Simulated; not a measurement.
# Sb_Br in ThBr4 (I4_1/amd), charge 0

How does the lattice of ThBr4 (I4_1/amd) respond to Sb_Br at charge 0, and which states lie at the filling edge? The model is a cell of 40 host atoms with 1 Br taken out and 1 Sb put in.

Program: an electronic-structure code. Level of theory: plane-wave PAW DFT, PBEsol; relaxation and single points of a defect supercell. Results are calculated unless marked as measured.

### 1. Set-up

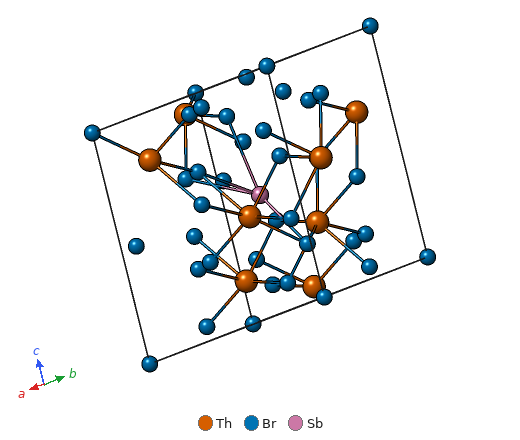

The starting structure, seen slightly off an axis (thorium orange, bromine blue, antimony pink). Bonds to atoms that aren't drawn are left out. Some periodic images of atoms are drawn too.

The cell holds 40 atoms: 8 Th, 31 Br and 1 Sb. Cell: a = 11.932 Å, b = 11.932 Å, c = 12.582 Å, α = 58.2°, β = 58.2°, γ = 63.6°. It derives from ThBr4 (space group I4_1/amd). Nearest the centre at fractional (0.620, 0.305, 0.695): Sb11 at 0.00 Å, Th7 at 2.86 Å, Th4 at 3.06 Å, Br36 at 3.29 Å, Br24 at 3.38 Å, Br30 at 3.63 Å, Br19 at 3.63 Å, Br16 at 3.81 Å.

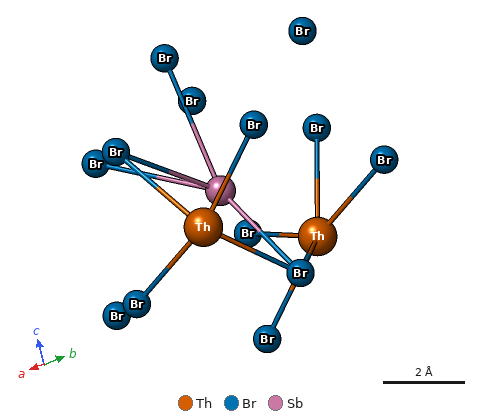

The atoms within 5 Å of the centre. Bonds to atoms that aren't drawn are left out.

Screening for the image-charge correction: ε∞ = (4.86, 4.86, 4.38), ε0 = (12.44, 12.44, 7.43), from a response run on this crystal (DFPT, PBEsol) at that run's own cell.

The cell's shortest repeat is 11.9 Å.

The total moment is held at 2 μB.

### 2. Relaxation, PBEsol

Random displacements of about 0.05 Å break the site symmetry at the start, so that the relaxation can reach a distorted minimum if there is one. Forces are taken at one point at (¼, ¼, ¼). The moment is locked at 2 μB to get this spin state; other moments, where tried, are runs of their own.

q0_M2.relax/input.yaml reads:

```yaml
crystal:
  lattice:
    - [0.0, 8.89666232, 7.95102083]
    - [8.89666232, 0.0, 7.95102083]
    - [8.89666232, 8.89666232, 0.0]
  atoms:
    - { symbol: Th, position: [0.125, 0.625, 0.875] }
    - { symbol: Th, position: [0.375, 0.875, 0.125] }
    - { symbol: Th, position: [0.625, 0.125, 0.375] }
    - { symbol: Th, position: [0.875, 0.375, 0.625] }
    - { symbol: Th, position: [0.0, 0.0, 0.0] }
    - { symbol: Th, position: [0.25, 0.25, 0.25] }
    - { symbol: Th, position: [0.5, 0.5, 0.5] }
    - { symbol: Th, position: [0.75, 0.75, 0.75] }
    - { symbol: Br, position: [0.12013514, 0.80525812, 0.19474188] }
    - { symbol: Br, position: [0.37013514, 0.05525812, 0.44474188] }
    - { symbol: Sb, position: [0.62013514, 0.30525812, 0.69474188] }
    - { symbol: Br, position: [0.87013514, 0.55525812, 0.94474188] }
    - { symbol: Br, position: [0.24513514, 0.43025812, 0.75486486] }
    - { symbol: Br, position: [0.49513514, 0.68025812, 0.00486486] }
    - { symbol: Br, position: [0.74513514, 0.93025812, 0.25486486] }
    - { symbol: Br, position: [0.99513514, 0.18025812, 0.50486486] }
    - { symbol: Br, position: [0.12986486, 0.44474188, 0.37013514] }
    - { symbol: Br, position: [0.37986486, 0.69474188, 0.62013514] }
    - { symbol: Br, position: [0.62986486, 0.94474188, 0.87013514] }
    - { symbol: Br, position: [0.87986486, 0.19474188, 0.12013514] }
    - { symbol: Br, position: [0.00486486, 0.81974188, 0.68025812] }
    - { symbol: Br, position: [0.25486486, 0.06974188, 0.93025812] }
    - { symbol: Br, position: [0.50486486, 0.31974188, 0.18025812] }
    - { symbol: Br, position: [0.75486486, 0.56974188, 0.43025812] }
    - { symbol: Br, position: [0.06974188, 0.25486486, 0.74513514] }
    - { symbol: Br, position: [0.31974188, 0.50486486, 0.99513514] }
    - { symbol: Br, position: [0.56974188, 0.75486486, 0.24513514] }
    - { symbol: Br, position: [0.81974188, 0.00486486, 0.49513514] }
    - { symbol: Br, position: [0.19474188, 0.87986486, 0.80525812] }
    - { symbol: Br, position: [0.44474188, 0.12986486, 0.05525812] }
    - { symbol: Br, position: [0.69474188, 0.37986486, 0.30525812] }
    - { symbol: Br, position: [0.94474188, 0.62986486, 0.55525812] }
    - { symbol: Br, position: [0.05525812, 0.37013514, 0.12986486] }
    - { symbol: Br, position: [0.30525812, 0.62013514, 0.37986486] }
    - { symbol: Br, position: [0.55525812, 0.87013514, 0.62986486] }
    - { symbol: Br, position: [0.80525812, 0.12013514, 0.87986486] }
    - { symbol: Br, position: [0.18025812, 0.99513514, 0.31974188] }
    - { symbol: Br, position: [0.43025812, 0.24513514, 0.56974188] }
    - { symbol: Br, position: [0.68025812, 0.49513514, 0.81974188] }
    - { symbol: Br, position: [0.93025812, 0.74513514, 0.06974188] }
  host:
    repeats: [1, 1, 1]
    atoms:
      - { symbol: Th, position: [0.125, 0.625, 0.875] }
      - { symbol: Th, position: [0.375, 0.875, 0.125] }
      # ... 38 more atoms of the perfect host
basis:
  ecutwfc: 420
  xc_grid: 2
hamiltonian:
  xc: pbesol
kpoints:
  mp_grid: { grid: [1, 1, 1], shift: [0.25, 0.25, 0.25] }
magnetization:
  spin_polarized: true
  initial_magnetization: 2
  spin_locking: { lock_magnetization: hard }
scf:
  occupations: { method: fixed }
  max_iter: 60
output:
  forces: true
  charged_corrections:
    epsilon: [4.86, 4.86, 4.38]
    static_epsilon: [12.44, 12.44, 7.43]
    defect_position: [0.620135, 0.305258, 0.694742]
relax:
  f_tol: 0.02
  max_steps: 80
  random_displacement: { amplitude: 0.05, seed: 1495 }
checkpoint:
  write: "../q0_M2.relax.run"
  compress: false
  write_wavefunctions: true
  write_every: 100000
```

Started as:

```bash
$ dft run input.yaml --threads 4 --pin off --max-ram 7536MiB --backend cpu --events-out ev --progress --plain --runs-dir out
```

Numbers of over 12 decimals in the logs are rounded to 6 here.

What it wrote:

```text
[... repeated set-up lines and file paths are left out, and long positions are rounded to six places ...]
Engine: dft, aarch64-unknown-linux-gnu
Pseudopotentials: kind: paw
Pseudopotential: Th, paw, valence charge 12, recommended cutoff 420 eV (normal), Th.paw
Pseudopotential: Br, paw, valence charge 7, recommended cutoff 420 eV (normal), Br.paw
Pseudopotential: Sb, paw, valence charge 15, recommended cutoff 420 eV (normal), Sb.paw
Functional definition: PBEsol
  exchange = pbesol_x
  correlation = pbesol_c
Crystal: 40 atoms, lattice volume = 1258.656 Å³
Basis set: ecut = 420 eV, 24547 PW (Γ), exchange–correlation on 160×160×180 points (8 copies of the dense FFT grid, shifted against one another)
Bands: 205, of which v1, the nominal top of the filled ones, is band 164 counted from 1 (163 counted from 0)
Symmetry: 1 space group operations
k-points: 1
Non-local potential: Th, projectors of the file, l = 0: 3, l = 1: 2, l = 2: 2, l = 3: 3
Non-local potential: Br, projectors of the file, l = 0: 2, l = 1: 2, l = 2: 2
Non-local potential: Sb, projectors of the file, l = 0: 2, l = 1: 2, l = 2: 2, l = 3: 2
PAW form: soft (Blöchl's): semilocal exchange-correlation on the pseudo side does not see the compensation charge
PAW frozen core: Th, regenerated for the run's functional, and the local potential with it (the file was generated under x = pbe(κ = 0.804, μ = 0.219515), c = pbe(β = 0.066725))
PAW frozen core: Br, regenerated for the run's functional, and the local potential with it (the file was generated under x = pbe(κ = 0.804, μ = 0.219515), c = pbe(β = 0.066725))
PAW frozen core: Sb, regenerated for the run's functional, and the local potential with it (the file was generated under x = pbe(κ = 0.804, μ = 0.219515), c = pbe(β = 0.066725))
PAW one-centre angular grid: Th, 590 points (default); XC on 64 Gauss nodes
PAW one-centre angular grid: Br, 110 points (default); XC on 64 Gauss nodes
PAW one-centre angular grid: Sb, 590 points (default); XC on 64 Gauss nodes
Initial density: superposition of atomic densities (chi_scale 0.1, normalization cell, long waves kept (reshape's long-wave potential 0.08 eV rms))
Starting moments: Σ|m| = 2 μB on 40 of 40 sites
Initial wavefunctions: pseudopotential atomic-orbital guess
Functional: x = pbesol(κ = 0.804, μ = 0.123457), c = pbesol(β = 0.046)
SCF iter   1: F=—  HF=-195764.229233 eV  |F-HF|=—  |Δ(HF+E_count)|=         —  Δρ=2.17e-2 (↑2.17e-2 ↓2.03e-2)  dr2=8.51e1  dr2_m=8.35e-2  M=2.000 μB ∫|m|=2.024 μB  β_m=0.30  ethr=3.10e-3  ⟨swp⟩=4.0  Hψ=1446  notcnv=0  defer=64
preconditioner: auto → Resta (q_TF=auto, 2.180 Å⁻¹)  ε∞=7.6  [insulator: Δε(μ)=0.101 eV  Ē_g=6.497 eV  n_scr=224 (ndim 8)  ℏωp=16.7 eV  f_vac=0.004  ε∞_Penn≈7.6]
spin=Collinear: Resta preconditioning applied to the charge; magnetization (m = ρ↑ − ρ↓) channel mixes plain (no charge-response kernel on spin).
SCF iter   2: F=—  HF=-195754.429079 eV  |F-HF|=—  |Δ(HF+E_count)|=    9.80e0  Δρ=9.70e-3 (↑9.70e-3 ↓9.42e-3)  dr2=1.25e1  dr2_m=1.01e-1  M=2.000 μB ∫|m|=2.039 μB  β_m=0.36  ethr=3.10e-3  ⟨swp⟩=5.0  Hψ=942  notcnv=0  defer=44
SCF iter   3: F=—  HF=-195752.574715 eV  |F-HF|=—  |Δ(HF+E_count)|=    1.85e0  Δρ=5.36e-3 (↑5.36e-3 ↓5.30e-3)  dr2=2.94e0  dr2_m=4.29e-2  M=2.000 μB ∫|m|=2.043 μB  β_m=0.51  ethr=3.10e-3  ⟨swp⟩=2.5  Hψ=614  notcnv=0  defer=55
SCF iter   4: F=—  HF=-195752.013495 eV  |F-HF|=—  |Δ(HF+E_count)|=   5.61e-1  Δρ=1.66e-3 (↑1.59e-3 ↓1.66e-3)  dr2=2.27e-1  dr2_m=4.01e-3  M=2.000 μB ∫|m|=2.053 μB  β_m=0.59  ethr=8.96e-4  ⟨swp⟩=2.5  Hψ=660  notcnv=0  defer=57
SCF iter   5: F=—  HF=-195752.003376 eV  |F-HF|=—  |Δ(HF+E_count)|=   1.01e-2  Δρ=6.30e-4 (↑5.89e-4 ↓6.30e-4)  dr2=3.25e-2  dr2_m=1.89e-4  M=2.000 μB ∫|m|=2.060 μB  β_m=0.80  ethr=6.91e-5  ⟨swp⟩=4.0  Hψ=709  notcnv=0  defer=78
SCF iter   6: F=—  HF=-195752.018100 eV  |F-HF|=—  |Δ(HF+E_count)|=   1.47e-2  Δρ=1.94e-4 (↑1.94e-4 ↓1.80e-4)  dr2=2.81e-3  dr2_m=2.16e-5  M=2.000 μB ∫|m|=2.059 μB  β_m=0.89  ethr=9.92e-6  ⟨swp⟩=3.5  Hψ=615  notcnv=0  defer=78
SCF iter   7: F=—  HF=-195752.022124 eV  |F-HF|=—  |Δ(HF+E_count)|=   4.02e-3  Δρ=7.34e-5 (↑7.34e-5 ↓7.02e-5)  dr2=6.73e-4  dr2_m=3.17e-6  M=2.000 μB ∫|m|=2.058 μB  β_m=0.93  ethr=8.56e-7  ⟨swp⟩=2.0  Hψ=726  notcnv=0  defer=78
SCF iter   8: F=—  HF=-195752.022492 eV  |F-HF|=—  |Δ(HF+E_count)|=   3.69e-4  Δρ=2.40e-5 (↑2.32e-5 ↓2.40e-5)  dr2=6.93e-5  dr2_m=2.98e-7  M=2.000 μB ∫|m|=2.058 μB  β_m=0.95  ethr=2.05e-7  ⟨swp⟩=2.0  Hψ=672  notcnv=0  defer=78
SCF iter   9: F=-195752.022508 eV  HF=-195752.022511 eV  |F-HF|=2.76e-6  |Δ(HF+E_count)|=   1.84e-5  Δρ=8.51e-6 (↑8.25e-6 ↓8.51e-6)  dr2=8.14e-6  dr2_m=3.25e-8  M=2.000 μB ∫|m|=2.058 μB  ethr=3.05e-9  ⟨swp⟩=5.0  Hψ=1297  notcnv=0
SCF 1 converged in 9 iterations: F = -195752.022508 eV  dr2 = 8.14e-6
  greatest PAW one-centre occupation: 0.998 electrons in one spin orbital (limit 2), on the Sb atom at site 10 (counted from 0), in its partial waves of l = 2
relax step   1: F+E_penalty+E_count = -195752.02250795 eV  Δ(F+E_penalty+E_count) = +0.000e0 eV  max|allowed force component| = 2.798e0 eV/Å  Δτ_max = 0.0000 Å  (9 SCF iters, dr2 threshold 1.00e-5 eV, accepted)
[... the SCF cycles and remarks between the steps are left out from here to the last step ...]
relax step   2: F+E_penalty+E_count = -195752.63838990 eV  Δ(F+E_penalty+E_count) = -6.159e-1 eV  max|allowed force component| = 6.458e-1 eV/Å  Δτ_max = 0.1949 Å  (6 SCF iters, dr2 threshold 1.00e-4 eV, accepted)
relax step   3: F+E_penalty+E_count = -195752.71929806 eV  Δ(F+E_penalty+E_count) = -8.091e-2 eV  max|allowed force component| = 2.892e-1 eV/Å  Δτ_max = 0.2000 Å  (6 SCF iters, dr2 threshold 2.61e-5 eV, accepted)
relax step   4: F+E_penalty+E_count = -195752.77162356 eV  Δ(F+E_penalty+E_count) = -5.233e-2 eV  max|allowed force component| = 7.684e-2 eV/Å  Δτ_max = 0.0727 Å  (6 SCF iters, dr2 threshold 5.23e-6 eV, accepted)
relax step   5: F+E_penalty+E_count = -195752.77556697 eV  Δ(F+E_penalty+E_count) = -3.943e-3 eV  max|allowed force component| = 1.658e-2 eV/Å  Δτ_max = 0.0332 Å  (6 SCF iters, dr2 threshold 4.17e-7 eV, accepted)
iter 1 solved again at ethr=1.04e-10 eV; its pass at ethr=3.10e-3 eV (dr2=3.42e-7 eV) is discarded
SCF iter   1: F=—  HF=-195752.775567 eV  |F-HF|=—  |Δ(HF+E_count)|=         —  Δρ=1.76e-6 (↑1.76e-6 ↓1.65e-6)  dr2=3.42e-7  dr2_m=1.28e-9  M=2.000 μB ∫|m|=2.051 μB  β_m=0.30  ethr=1.04e-10  ⟨swp⟩=1.0  Hψ=1006  notcnv=0  defer=73
SCF iter   2: F=—  HF=-195752.775567 eV  |F-HF|=—  |Δ(HF+E_count)|=   1.75e-8  Δρ=1.21e-6 (↑1.21e-6 ↓1.20e-6)  dr2=1.54e-7  dr2_m=5.38e-10  M=2.000 μB ∫|m|=2.051 μB  β_m=0.57  ethr=1.04e-10  ⟨swp⟩=2.0  Hψ=370  notcnv=0  defer=73
SCF iter   3: F=-195752.775567 eV  HF=-195752.775567 eV  |F-HF|=2.00e-8  |Δ(HF+E_count)|=   7.54e-8  Δρ=5.06e-7 (↑5.01e-7 ↓5.06e-7)  dr2=3.10e-8  dr2_m=4.56e-11  M=2.000 μB ∫|m|=2.051 μB  ethr=3.05e-11  ⟨swp⟩=5.0  Hψ=1203  notcnv=0
SCF 6 converged in 3 iterations: F = -195752.775567 eV  dr2 = 3.10e-8
relax step   6: F+E_penalty+E_count = -195752.77556713 eV  Δ(F+E_penalty+E_count) = -1.553e-7 eV  max|allowed force component| = 1.659e-2 eV/Å  Δτ_max = 0.0000 Å  (3 SCF iters, accepted)
NSCF: frozen V_eff on 1 k-points
the band table was solved once a step of the walk had ended and its energy, with any forces and stress, was formed, with the checks that follow a solve (2085 applications of the Hamiltonian). They found nothing against the state; [...]
SCF converged after 3 iterations
Magnetization: 2.0000 μB (165.0000 up, 163.0000 down)
Absolute magnetization: 2.0551 μB (∫|ρ↑−ρ↓|, with the PAW one-centre terms)
Spin contamination: 0.0058 ħ² per cell (⟨S²⟩ above its minimum at these occupations)
Per-site moments (μB) at R_I (Å): [(0.00155249, 1.180079), (0.00663494, 1.169380), (0.00149991, 1.179431), [... 37 left out ...]
Free energy (F): -195752.775567 eV
Harris-Foulkes:  -195752.775567 eV  (|F-HF|=2.00e-8)
Internal energy: -195752.775567 eV  (E = F + TS)
E sigma→0 (E₀):  -195752.775567 eV
Fermi energy:    6.212293 (↑ 6.212293, ↓ 5.908613) eV
--- Per-component energies (eV) ---
  E_band       = -1344.926269
  E_kinetic    = 6155.886043
  E_local      = -13822.092832  (includes V_loc(G=0)·N_el)
  E_nonlocal   = 3839.107055
  E_hartree    = 4232.724432
  E_xc         = -11337.096550
  E_vxc        = -4742.665132  (∫ρ·V_xc dr)
  E_paw        = -167782.180205  (= ΣΔE_a)
  E_vpaw       = -1240.609474  (= ΣTr[D̂ρ^β])
  E_aug_tail   = -0.000011  (compensation charges beyond the density's cutoff)
  E_ewald      = -17043.414365
  E_core_change = 4.290866  (= ΣΔE_core)
  E_smearing   = -0.000000  (= −TS)
  E_closure    = 0.000000  (closes the sum)
  Σ components = -195752.775567   (vs F -195752.775567, Δ=0.00e0)
--- Forces (eV/Å), atoms counted from 1 ---
  atom   1  Th     0.01659069     0.00462697    -0.00434954
  atom   2  Th     0.00876750    -0.00340933    -0.00929950
  atom   3  Th    -0.01581222     0.00463092     0.00270883
  atom   4  Th    -0.00403705    -0.00992556    -0.00040378
  atom   5  Th     0.00524469     0.01362917    -0.00563933
  atom   6  Th    -0.00693958    -0.00406771    -0.00641947
  atom   7  Th    -0.01143010    -0.00229453     0.00819186
  atom   8  Th     0.00638103    -0.00327063     0.00071379
  atom   9  Br    -0.00011931    -0.00964205     0.00208861
  atom  10  Br     0.00202499     0.00277028    -0.00029677
  atom  11  Sb    -0.00149828    -0.00889820    -0.00710056
  atom  12  Br    -0.00041909    -0.00006737     0.00009419
  atom  13  Br    -0.00968649    -0.00035354    -0.00338519
  atom  14  Br    -0.00371676     0.00060166    -0.00122671
  atom  15  Br     0.00088803     0.00197784     0.00325115
  atom  16  Br     0.00559889     0.00012605     0.00153467
  atom  17  Br     0.00671933    -0.00258795    -0.00158023
  atom  18  Br    -0.00232000     0.00043658     0.00315196
  atom  19  Br    -0.00076497     0.00375104     0.00551891
  atom  20  Br    -0.00603019     0.00247491    -0.00146628
  atom  21  Br    -0.00152925     0.00022517     0.00050116
  atom  22  Br    -0.00091047    -0.00254165     0.00172182
  atom  23  Br     0.00121665    -0.00017373    -0.00026344
  atom  24  Br    -0.00071264     0.00543289     0.00976932
  atom  25  Br     0.00021752     0.00180067     0.00388246
  atom  26  Br     0.00316143    -0.00437321     0.00080330
  atom  27  Br     0.00082968     0.00781277    -0.00261771
  atom  28  Br    -0.00305275    -0.00154835    -0.00302078
  atom  29  Br     0.00142430    -0.00121567     0.00026955
  atom  30  Br    -0.00285031    -0.00001430     0.00702434
  atom  31  Br     0.01013739     0.00221251     0.00038745
  atom  32  Br    -0.00707518    -0.00246372    -0.00027965
  atom  33  Br     0.00047386     0.00336624     0.00482212
  atom  34  Br     0.00258853     0.00499329    -0.00295943
  atom  35  Br     0.00195160     0.00367071     0.00153394
  atom  36  Br     0.00112798    -0.00825426    -0.00755099
  atom  37  Br    -0.00300129    -0.00081086    -0.00039343
  atom  38  Br     0.01168639    -0.00027246    -0.00437158
  atom  39  Br    -0.00318406     0.00130881     0.00123484
  atom  40  Br    -0.00196011     0.00029989     0.00341383
  max |Σ_I F_I| component: 3.67e-5 eV/Å
--- Band table (eV) ---
  k-point 0 ↑: bands = ["-33.9863", "-33.9801", "-33.9660", "-33.9611", [... 197 left out ...] "8.1727", "8.1844", "8.1970", "8.2080"]
  k-point 0 ↓: bands = ["-33.9785", "-33.9733", "-33.9618", "-33.9602", [... 197 left out ...] "8.1921", "8.1975", "8.2075", "8.2250"]
--- Relaxed structure (6 steps of the walk, 6 accepted, 0 SCFs on fresh bases) ---
  F+E_penalty+E_count = -195752.77556713 eV   max|allowed force component| = 1.659e-2 eV/Å
  atoms:
    - { symbol: Th, position: [0.123764, 0.625625, 0.875559] }
    - { symbol: Th, position: [0.376618, 0.877135, 0.122996] }
    - { symbol: Th, position: [0.624567, 0.124226, 0.374574] }
    - { symbol: Th, position: [0.885505, 0.372279, 0.628097] }
    - { symbol: Th, position: [0.002975, -0.002785, 0.002629] }
    - { symbol: Th, position: [0.250842, 0.250926, 0.249192] }
    - { symbol: Th, position: [0.485610, 0.503067, 0.496749] }
    - { symbol: Th, position: [0.751058, 0.750656, 0.748990] }
    - { symbol: Br, position: [0.123699, 0.804514, 0.192812] }
    - { symbol: Br, position: [0.375986, 0.049094, 0.438243] }
    - { symbol: Sb, position: [0.622500, 0.293081, 0.702811] }
    - { symbol: Br, position: [0.865844, 0.559707, 0.948753] }
    - { symbol: Br, position: [0.234949, 0.433490, 0.754535] }
    - { symbol: Br, position: [0.495905, 0.682405, 0.003404] }
    - { symbol: Br, position: [0.750462, 0.922646, 0.261764] }
    - { symbol: Br, position: [1.001179, 0.177142, 0.507988] }
    - { symbol: Br, position: [0.132696, 0.447819, 0.365499] }
    - { symbol: Br, position: [0.379481, 0.690476, 0.623605] }
    - { symbol: Br, position: [0.632627, 0.947513, 0.868135] }
    - { symbol: Br, position: [0.879930, 0.193952, 0.121590] }
    - { symbol: Br, position: [0.006450, 0.818591, 0.677804] }
    - { symbol: Br, position: [0.260683, 0.068895, 0.927598] }
    - { symbol: Br, position: [0.505644, 0.319406, 0.178740] }
    - { symbol: Br, position: [0.744751, 0.554301, 0.444570] }
    - { symbol: Br, position: [0.074011, 0.251254, 0.752135] }
    - { symbol: Br, position: [0.323186, 0.502853, 0.991185] }
    - { symbol: Br, position: [0.568758, 0.755692, 0.245263] }
    - { symbol: Br, position: [0.814632, 0.011235, 0.499501] }
    - { symbol: Br, position: [0.192886, 0.881015, 0.803408] }
    - { symbol: Br, position: [0.445439, 0.134675, 0.049506] }
    - { symbol: Br, position: [0.691731, 0.378034, 0.307409] }
    - { symbol: Br, position: [0.942327, 0.637562, 0.549125] }
    - { symbol: Br, position: [0.054759, 0.370144, 0.130945] }
    - { symbol: Br, position: [0.294384, 0.628169, 0.376475] }
    - { symbol: Br, position: [0.553696, 0.870937, 0.631867] }
    - { symbol: Br, position: [0.808738, 0.114761, 0.887757] }
    - { symbol: Br, position: [0.179880, 0.999297, 0.315439] }
    - { symbol: Br, position: [0.419456, 0.249215, 0.562412] }
    - { symbol: Br, position: [0.685096, 0.493404, 0.821940] }
    - { symbol: Br, position: [0.933692, 0.739851, 0.075748] }
```

The job ended after 1.9 min (4 threads of Arm Neoverse V2, shared host; peak memory 2.9 GiB).

(Continued in part 2 of 3.)

[Logs are printed without paths, hosts, clocks, repeated set-up lines and the standing remarks that a program may print on its own settings, such as how far it seeks lower states.]

[Hosts, paths, dates, database ids (printed as entryN), source tags and the programs' standing remarks are cut or masked in the printed files.]

[A defect's name tells the site on which it was built; relaxed atoms can leave that site.]

[For some hosts the program warned that the k-mesh of the response run may be too coarse for force constants and the static dielectric constant; such warnings are not shown here.]
